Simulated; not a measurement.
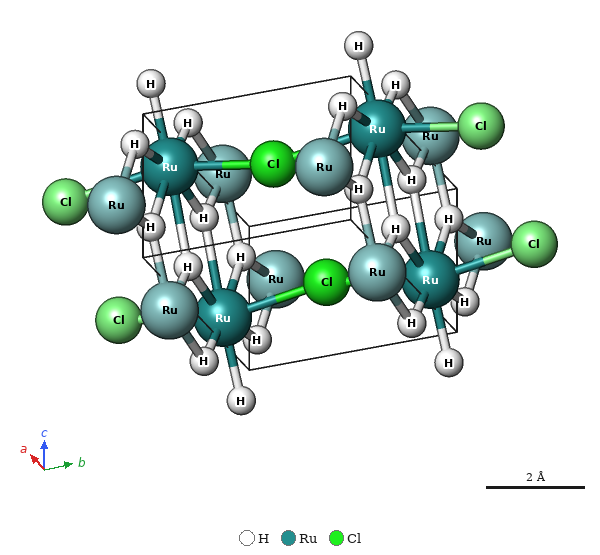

**Figure 1.** The structure (ball-and-stick view of the cell of the calculation, seen at an oblique angle; neighbours outside the cell are drawn fainter).

## Single-point calculation, with input and output: RuH2Cl

System: RuH2Cl (Pmma, 8 atoms in the cell).
Method: DFT PBE, scalar-relativistic, plane waves, PAW, spin-polarised.

The structure was made by a generator, so it may or may not be a known phase. Figures and captions count atoms from 1; the log counts them from 0 in places.

### What the program printed
```
Engine: dft, aarch64-unknown-linux-gnu
Pseudopotentials: kind: paw
Pseudopotential: H, paw, valence charge 1, recommended cutoff 420 eV (normal), H.paw
Pseudopotential: Ru, paw, valence charge 16, recommended cutoff 420 eV (normal), Ru.paw
Pseudopotential: Cl, paw, valence charge 7, recommended cutoff 420 eV (normal), Cl.paw
Functional definition: PBE
  parameter kappa = 0.804
  parameter beta = 0.06672455060314922
  exchange = pbe_x(kappa = kappa, mu = beta*pi^2/3)
  correlation = pbe_c(beta = beta)
Crystal: 8 atoms, lattice volume = 84.875 Å³
Basis set: ecut = 420 eV, 1643 PW (Γ), exchange–correlation on 80×64×48 points (8 copies of the dense FFT grid, shifted against one another)
Bands: 34, of which v1, the nominal top of the filled ones, is band 25 counted from 1 (24 counted from 0)
Symmetry: 8 space group operations
Space group: Pmma (ITA 51), of the structure as read, at distance tolerance 4.4e-5 Å
Magnetic group: BNS 51.289 (UNI 387), of the structure as read, at distance tolerance 4.4e-5 Å
k-points: 36 of 96
Non-local potential: H, projectors of the file, l = 0: 2, l = 1: 1
Non-local potential: Ru, projectors of the file, l = 0: 3, l = 1: 2, l = 2: 2, l = 3: 1
Non-local potential: Cl, projectors of the file, l = 0: 2, l = 1: 2, l = 2: 2
PAW form: soft (Blöchl's): semilocal exchange-correlation on the pseudo side does not see the compensation charge
PAW one-centre angular grid: H, 110 points (default); XC on 64 Gauss nodes
PAW one-centre angular grid: Ru, 590 points (default); XC on 64 Gauss nodes
PAW one-centre angular grid: Cl, 110 points (default); XC on 64 Gauss nodes
Initial density: superposition of atomic densities (chi_scale 0.1, normalization cell, long waves kept (reshape's long-wave potential 0.02 eV rms))
Starting moments: Σ|m| = 2 μB on 2 of 8 sites
Initial wavefunctions: pseudopotential atomic-orbital guess
Functional: x = pbe(κ = 0.804, μ = 0.2195149727645171), c = pbe(β = 0.06672455060314922)
SCF iter   1: F=—  HF=-13981.731738 eV  |F-HF|=—  |Δ(HF+E_count)|=         —  Δρ=6.51e-2 (↑4.26e-2 ↓6.51e-2)  dr2=1.64e1  dr2_m=6.29e-1  M=0.480 μB ∫|m|=0.632 μB  β_m=0.30  ethr=3.10e-3  ⟨swp⟩=6.2  Hψ=10008  notcnv=0  defer=4
preconditioner: auto → Kerker (q_TF=auto, 2.498 Å⁻¹)  [metal: Δε(μ)=0.014 eV  Ē_g=9.830 eV  σ=0.100 eV  W_gap=0.08  n_scr=20 (ndim 8)  ℏωp=23.5 eV  f_vac=0.000  D(μ)=3.90/eV (n_scr^D=34)]
spin=Collinear: Kerker preconditioning applied to the charge; magnetization (m = ρ↑ − ρ↓) channel mixes plain (no charge-response kernel on spin).
SCF iter   2: F=—  HF=-13980.043286 eV  |F-HF|=—  |Δ(HF+E_count)|=    1.69e0  Δρ=3.53e-2 (↑3.39e-2 ↓3.53e-2)  dr2=4.70e0  dr2_m=2.68e-1  M=0.597 μB ∫|m|=0.714 μB  β_m=0.30  ethr=3.10e-3  ⟨swp⟩=2.2  Hψ=3796  notcnv=0  defer=242
SCF iter   3: F=—  HF=-13979.209990 eV  |F-HF|=—  |Δ(HF+E_count)|=   8.33e-1  Δρ=2.14e-2 (↑2.14e-2 ↓1.84e-2)  dr2=1.30e0  dr2_m=1.04e-1  M=0.754 μB ∫|m|=0.832 μB  β_m=0.30  ethr=3.10e-3  ⟨swp⟩=2.4  Hψ=3498  notcnv=0  defer=245
SCF iter   4: F=—  HF=-13978.842413 eV  |F-HF|=—  |Δ(HF+E_count)|=   3.68e-1  Δρ=1.12e-2 (↑1.12e-2 ↓1.12e-2)  dr2=1.56e-1  dr2_m=5.29e-2  M=0.757 μB ∫|m|=0.825 μB  β_m=0.30  ethr=2.60e-3  ⟨swp⟩=2.3  Hψ=3596  notcnv=0  defer=242
SCF iter   5: F=—  HF=-13978.829899 eV  |F-HF|=—  |Δ(HF+E_count)|=   1.25e-2  Δρ=8.46e-3 (↑6.02e-3 ↓8.46e-3)  dr2=5.70e-2  dr2_m=3.61e-2  M=0.696 μB ∫|m|=0.762 μB  β_m=0.30  ethr=3.13e-4  ⟨swp⟩=2.1  Hψ=3402  notcnv=0  defer=233
SCF iter   6: F=—  HF=-13978.830143 eV  |F-HF|=—  |Δ(HF+E_count)|=   2.44e-4  Δρ=6.13e-3 (↑5.60e-3 ↓6.13e-3)  dr2=1.29e-2  dr2_m=2.39e-2  M=0.653 μB ∫|m|=0.716 μB  β_m=0.30  ethr=1.14e-4  ⟨swp⟩=1.1  Hψ=2230  notcnv=0  defer=233
SCF iter   7: F=—  HF=-13978.834985 eV  |F-HF|=—  |Δ(HF+E_count)|=   4.84e-3  Δρ=5.30e-3 (↑5.30e-3 ↓3.99e-3)  dr2=2.99e-3  dr2_m=1.62e-2  M=0.615 μB ∫|m|=0.675 μB  β_m=0.30  ethr=2.59e-5  ⟨swp⟩=2.6  Hψ=3210  notcnv=0  defer=233
Mixer restart at iter 7: flushing history
spin-set hold released at iteration 7 (site moments contracting): the magnetisation degrees of freedom join the quasi-Newton model from the next iteration; the mixer history was flushed
SCF iter   8: F=—  HF=-13978.837591 eV  |F-HF|=—  |Δ(HF+E_count)|=   2.61e-3  Δρ=4.28e-3 (↑4.28e-3 ↓3.75e-3)  dr2=1.14e-3  dr2_m=1.22e-2  M=0.571 μB ∫|m|=0.628 μB  β_m=0.49  ethr=5.97e-6  ⟨swp⟩=1.6  Hψ=2488  notcnv=0  defer=233
SCF iter   9: F=—  HF=-13978.844873 eV  |F-HF|=—  |Δ(HF+E_count)|=   7.28e-3  Δρ=2.38e-3 (↑2.38e-3 ↓1.81e-3)  dr2=5.71e-4  dr2_m=3.36e-3  M=0.410 μB ∫|m|=0.454 μB  β_m=0.72  ethr=2.27e-6  ⟨swp⟩=2.0  Hψ=3457  notcnv=0  defer=233
SCF iter  10: F=—  HF=-13978.848689 eV  |F-HF|=—  |Δ(HF+E_count)|=   3.82e-3  Δρ=9.07e-4 (↑7.81e-4 ↓9.07e-4)  dr2=1.95e-4  dr2_m=5.18e-4  M=0.225 μB ∫|m|=0.249 μB  β_m=0.86  ethr=1.14e-6  ⟨swp⟩=2.3  Hψ=4162  notcnv=0  defer=230
SCF iter  11: F=—  HF=-13978.849893 eV  |F-HF|=—  |Δ(HF+E_count)|=   1.20e-3  Δρ=4.34e-4 (↑3.47e-4 ↓4.34e-4)  dr2=3.59e-5  dr2_m=9.74e-5  M=0.091 μB ∫|m|=0.099 μB  β_m=0.93  ethr=3.89e-7  ⟨swp⟩=2.3  Hψ=4408  notcnv=0  defer=228
SCF iter  12: F=—  HF=-13978.850199 eV  |F-HF|=—  |Δ(HF+E_count)|=   3.06e-4  Δρ=1.76e-4 (↑1.26e-4 ↓1.76e-4)  dr2=2.56e-5  dr2_m=1.26e-5  M=0.021 μB ∫|m|=0.022 μB  β_m=0.97  ethr=7.18e-8  ⟨swp⟩=2.5  Hψ=4361  notcnv=0  defer=227
SCF iter  13: F=—  HF=-13978.850218 eV  |F-HF|=—  |Δ(HF+E_count)|=   1.94e-5  Δρ=5.84e-5 (↑5.84e-5 ↓2.96e-5)  dr2=2.98e-6  dr2_m=7.70e-7  M=0.000 μB ∫|m|=0.002 μB  β_m=0.98  ethr=5.13e-8  ⟨swp⟩=2.2  Hψ=3870  notcnv=0  defer=227
SCF iter  14: F=—  HF=-13978.850219 eV  |F-HF|=—  |Δ(HF+E_count)|=   1.07e-6  Δρ=1.81e-5 (↑1.81e-5 ↓1.14e-5)  dr2=4.77e-7  dr2_m=7.43e-8  M=-0.000 μB ∫|m|=0.001 μB  β_m=0.99  ethr=5.95e-9  ⟨swp⟩=2.2  Hψ=3858  notcnv=0  defer=227
iter 15 did not close the SCF: its close was put off for a magnetic moment that had not settled (scf_convergence_deferred on its scf_iter line)
SCF iter  15: F=-13978.850219 eV  HF=-13978.850219 eV  |F-HF|=1.87e-8  |Δ(HF+E_count)|=   1.42e-7  Δρ=4.85e-6 (↑4.85e-6 ↓4.14e-6)  dr2=5.05e-8  dr2_m=5.45e-9  M=0.000 μB ∫|m|=0.000 μB  β_m=0.99  ethr=2.00e-10  ⟨swp⟩=9.4  Hψ=12388  notcnv=0
iter 16 did not close the SCF: its close was put off for a magnetic moment that had not settled (scf_convergence_deferred on its scf_iter line)
SCF iter  16: F=-13978.850219 eV  HF=-13978.850219 eV  |F-HF|=3.30e-9  |Δ(HF+E_count)|=   9.70e-9  Δρ=1.98e-6 (↑1.98e-6 ↓1.12e-6)  dr2=6.06e-9  dr2_m=7.31e-10  M=0.000 μB ∫|m|=0.000 μB  β_m=1.00  ethr=1.01e-10  ⟨swp⟩=2.0  Hψ=6986  notcnv=0
iter 17 did not close the SCF: its close was put off for a magnetic moment that had not settled (scf_convergence_deferred on its scf_iter line)
SCF iter  17: F=-13978.850219 eV  HF=-13978.850219 eV  |F-HF|=3.09e-11  |Δ(HF+E_count)|=  9.35e-10  Δρ=4.49e-7 (↑2.86e-7 ↓4.49e-7)  dr2=1.31e-10  dr2_m=7.88e-11  M=0.000 μB ∫|m|=0.000 μB  β_m=1.00  ethr=1.21e-11  ⟨swp⟩=2.0  Hψ=6382  notcnv=0
SCF iter  18: F=-13978.850219 eV  HF=-13978.850219 eV  |F-HF|=6.73e-11  |Δ(HF+E_count)|=  1.38e-10  Δρ=2.08e-7 (↑2.08e-7 ↓1.21e-7)  dr2=9.38e-11  dr2_m=8.87e-12  M=-0.000 μB ∫|m|=0.000 μB  ethr=1.00e-12  ⟨swp⟩=1.0  Hψ=6395  notcnv=0
WARN: the starting moments were not kept: the SCF closed with an absolute magnetisation of 6.5e-6 μB, where they sum to 2 μB in size (2 sites). That is at most 0.1 of that sum. Measured as dr2_m measures the in/out step, that magnetisation stands 8.1e-12 eV from none, at or under the dr2_threshold of 1.0e-7 eV: it is no larger than a step whose dr2_m would equal this threshold. The system may hold no moment; this SCF shows only that its start led to no more than that. To try another start: raise the starting moments (crystal.atoms[].spin, magnetization.per_species, magnetization.initial_magnetization, or on a non-collinear deck that types none of these the spinor_matrix: blocks that start its atoms; where the total moment is fixed, keep their sum and leave initial_magnetization as it is; typed ones take the place of any that the run laid by itself, positive ones on a crystal's lanthanoids without a Hubbard term where scf.initial_density.shell_occupations: [] is typed) or, if the notice of its spin-set hold's release reads "site moments contracting" or "site moments show no strong build", lengthen the hold (scf.mixing.spin_hold: { on: { confirm: 4 } }). Each may lead to a state that holds a moment. A second SCF, from the converged charge density, with the starting moments and any scf.initial_density.shell_occupations laid on it anew, would have followed, and was not run: the deck does not ask for one (magnetization.retry_lost_moments is false, the default). To let it run, set magnetization.retry_lost_moments: true and run the deck again, where that key's refused combinations let it; where memory then withholds it, that run's warning says so.
SCF 1 converged in 18 iterations: F = -13978.850219 eV  dr2 = 9.38e-11
  greatest PAW one-centre occupation: 0.998 electrons in one spin orbital (limit 2), on the Ru atom at site 5 (counted from 0), in its partial waves of l = 0
```

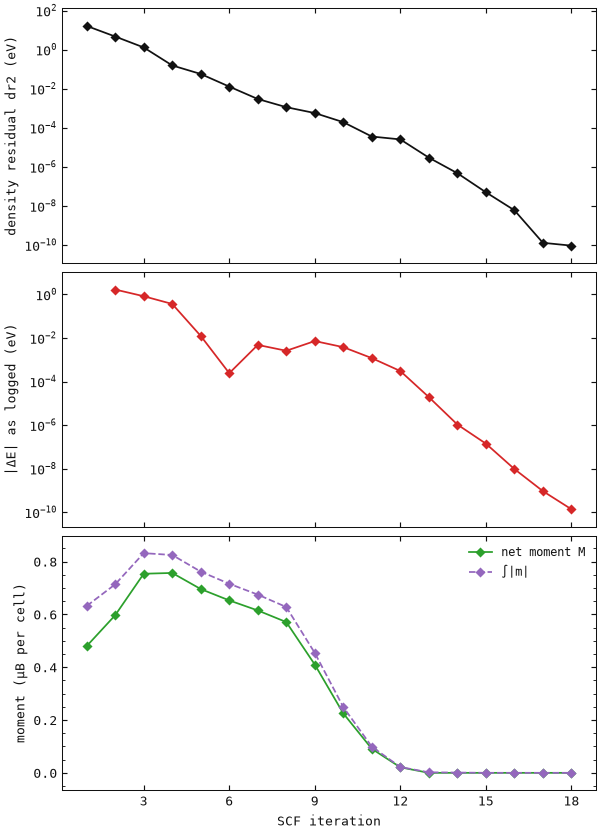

**Figure 2.** Convergence of the self-consistent field: density residual dr2, size of the energy change and magnetic moment against the SCF iteration. The residual falls at every step. The net moment goes from 0.5 to 0.0 μB per cell, and ∫|m| falls to zero.

```
SCF converged after 18 iterations
Magnetization: -0.0000 μB (25.0000 up, 25.0000 down)
Absolute magnetization: 0.0000 μB (∫|ρ↑−ρ↓|, with the PAW one-centre terms)
Spin contamination: 0.0000 ħ² per cell (⟨S²⟩ above its minimum at these occupations)
Per-site moments (μB) at R_I (Å): [(-2.5646170375142165e-8, 0.7109742028540411), (-2.5646170370815448e-8, 0.7109742028540411), (-2.564617031645696e-8, 0.7109742028540411), (-2.5646170344951482e-8, 0.7109742028540411), (-1.7376606171888367e-7, 0.7212131834791177), (-1.7376606165650605e-7, 0.7212131834791174), (-6.245868462199563e-7, 0.9596358227334212), (-6.245868462395958e-7, 0.9596358227334212)]
Free energy (F): -13978.850219 eV
Harris-Foulkes:  -13978.850219 eV  (|F-HF|=6.73e-11)
Internal energy: -13978.822118 eV  (E = F + TS)
E sigma→0 (E₀):  -13978.836168 eV
Entropy (-TS):   -0.028102 eV (-3.513 meV/atom)
Fermi energy:    9.978752 eV
--- Per-component energies (eV) ---
  E_band       = -471.260893
  E_kinetic    = 1405.934129
  E_local      = -4646.612836  (includes V_loc(G=0)·N_el)
  E_nonlocal   = 754.274272
  E_hartree    = 1611.574345
  E_xc         = -628.673546
  E_vxc        = -765.749287  (∫ρ·V_xc dr)
  E_paw        = -8244.114124  (= ΣΔE_a)
  E_vpaw       = -442.251994  (= ΣTr[D̂ρ^β])
  E_aug_tail   = -0.004494  (compensation charges beyond the density's cutoff)
  E_ewald      = -4231.199862
  E_smearing   = -0.028102  (= −TS)
  E_closure    = 0.000000  (closes the sum)
  Σ components = -13978.850219   (vs F -13978.850219, Δ=0.00e0)
--- Forces (eV/Å), atoms counted from 1 ---
  atom   1  H      0.00945496     0.00000000     0.00209873
  atom   2  H      0.00945496     0.00000000    -0.00209873
  atom   3  H     -0.00945496     0.00000000    -0.00209873
  atom   4  H     -0.00945496     0.00000000     0.00209873
  atom   5  Ru     0.00000000     0.00000000     0.27515136
  atom   6  Ru     0.00000000     0.00000000    -0.27515136
  atom   7  Cl     0.00000000     0.00000000    -0.19591639
  atom   8  Cl     0.00000000     0.00000000     0.19591639
  max |Σ_I F_I| component: 0.00e0 eV/Å
--- Stress (GPa, compression-positive) ---
        0.374795       0.000000       0.000000
        0.000000       0.324610       0.000000
        0.000000       0.000000      -0.545440
  P = ⅓ Tr σ = 0.0513 GPa (0.513 kbar)
--- Band table (eV; the first three rows and the last of 72) ---
  k-point 0 ↑: bands = ["-62.4849", "-62.4700", "-32.6258", "-32.5810", "-32.5640", "-32.4423", "-32.4316", "-32.4156", "-6.4598", "-5.6448", "1.0018", "3.7525", "4.0261", "4.7319", "5.5775", "6.6635", "7.0167", "7.3765", "7.8789", "7.8922", "7.9860", "8.1861", "8.5106", "9.1949", "9.2729", "9.5605", "10.1083", "10.6563", "14.1445", "14.3001", "17.7108", "17.7245", "17.7421", "19.2882"]
  k-point 1 ↑: bands = ["-62.4834", "-62.4692", "-32.6183", "-32.5789", "-32.5629", "-32.4525", "-32.4447", "-32.4385", "-6.3209", "-5.5926", "1.4150", "3.7054", "4.2263", "4.7983", "5.5802", "6.2682", "6.7379", "6.7711", "7.3000", "7.5093", "8.0673", "8.2139", "8.9677", "9.2233", "9.3709", "9.9630", "9.9817", "10.6124", "14.1843", "15.0092", "16.0795", "18.0580", "18.8062", "19.3949"]
  k-point 2 ↑: bands = ["-62.4802", "-62.4675", "-32.6021", "-32.5746", "-32.5609", "-32.4937", "-32.4845", "-32.4506", "-5.9882", "-5.5233", "2.4744", "3.5018", "4.2028", "4.9476", "5.5715", "5.5778", "6.1815", "6.3370", "6.4527", "7.7517", "7.8295", "8.5450", "8.9321", "9.0343", "9.0723", "9.8047", "10.5203", "12.0548", "12.8269", "14.9270", "16.0046", "18.5798", "19.0911", "19.5385"]
  k-point 35 ↓: bands = ["-62.4726", "-62.4726", "-32.5700", "-32.5700", "-32.5644", "-32.5644", "-32.4698", "-32.4698", "-5.3053", "-5.3053", "3.0539", "3.0539", "3.8478", "3.8478", "4.2684", "4.2684", "5.4443", "5.4443", "6.7308", "6.7308", "9.3334", "9.3334", "9.8730", "9.8730", "10.2747", "10.2747", "10.9558", "10.9558", "15.9799", "15.9799", "16.9495", "16.9495", "18.6445", "18.6445"]
--- Löwdin populations: 8 sites ---
  site symbol       q [e]    m [muB]
     0      H      1.0669    -0.0000
     1      H      1.0669    -0.0000
     2      H      1.0669    -0.0000
     3      H      1.0669    -0.0000
     4     Ru     15.6372    -0.0000
     5     Ru     15.6372    -0.0000
     6     Cl      7.1256    -0.0000
     7     Cl      7.1256    -0.0000
  spilling = 0.004137 (of n_electrons = 50.000000)
```

### File populations.tsv
```
# site	symbol	l	j	q_up	q_dn
# orbitals = lowdin
# n_electrons = 50.000000
# spilling = 0.004137
0	H	0_1S	-	0.533444	0.533444
1	H	0_1S	-	0.533444	0.533444
2	H	0_1S	-	0.533444	0.533444
3	H	0_1S	-	0.533444	0.533444
4	Ru	0_4S	-	0.985193	0.985193
4	Ru	0_5S	-	0.210392	0.210392
4	Ru	1_4P	-	2.995808	2.995808
4	Ru	2_4D	-	3.627202	3.627202
5	Ru	0_4S	-	0.985193	0.985193
5	Ru	0_5S	-	0.210392	0.210392
5	Ru	1_4P	-	2.995808	2.995808
5	Ru	2_4D	-	3.627202	3.627202
6	Cl	0_3S	-	0.939754	0.939754
6	Cl	1_3P	-	2.623049	2.623050
7	Cl	0_3S	-	0.939754	0.939754
7	Cl	1_3P	-	2.623049	2.623050
```

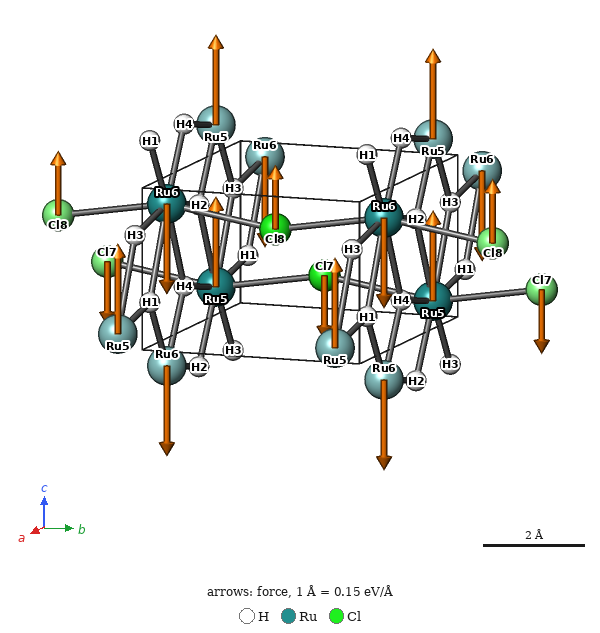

**Figure 3.** Forces on the atoms as orange arrows (ball-and-stick view of the cell of the calculation, seen slightly off an axis; neighbours outside the cell are drawn fainter; atoms are numbered from 1 in the order of the input); the smallest are left out. The largest act on Ru5, Ru6 (0.28 eV/Å); Cl7, Cl8 (0.20 eV/Å). The geometry is not a stationary point of this energy.

This output came from the following input.

### Input file
```yaml
crystal:
  lattice:
    - [5.6556886456, 0.0, 0.0]
    - [0.0, 4.5934882685, 0.0]
    - [0.0, 0.0, 3.2670111899]
  atoms:
    - { symbol: H, position: [0.9245800401, 0.0, 0.2707937978] }
    - { symbol: H, position: [0.4245800401, 0.0, 0.7292062022] }
    - { symbol: H, position: [0.0754199599, 0.0, 0.7292062022] }
    - { symbol: H, position: [0.5754199599, 0.0, 0.2707937978] }
    - { symbol: Ru, position: [0.25, 0.0, 0.1708665191], spin: 1.0 }
    - { symbol: Ru, position: [0.75, 0.0, 0.8291334809], spin: 1.0 }
    - { symbol: Cl, position: [0.25, 0.5, 0.2841844823] }
    - { symbol: Cl, position: [0.75, 0.5, 0.7158155177] }
basis:
  ecutwfc: 420
kpoints:
  mp_grid: { grid: [4, 4, 6] }
hamiltonian:
  xc: pbe
scf:
  occupations: { method: gaussian, width: 0.1 }
  lower_state_search: "off"
output:
  forces: true
  stress: true
  eigenvalues: true
  populations: true
magnetization:
  spin_polarized: true
```

Launched with:
```bash
dft run input.yaml --threads 1 --pin off --max-ram 2560MiB --backend cpu --events-out ev --progress --plain --runs-dir out
```

### Results in brief

| quantity | value |
| --- | --- |
| outcome | converged |
| space group (tolerance 0.01 Å) | Pmma (51) |
| electrons treated | 50 |
| free energy | −13978.8502 eV |
| Fermi energy | 9.979 eV |
| gap on the k-point mesh | none (metallic) |
| net moment of the cell | 0.00 μB |
| integrated absolute moment | 0.00 μB |
| pressure | 0.05 GPa |
| largest force (length of the vector) | 0.275 eV/Å |
| hardware | 1 thread of Arm Neoverse V2, 24 GiB of memory available, shared host |
| wall time | 19 s |
| peak memory | 0.42 GiB |

The program warns: some starting moments were not kept.
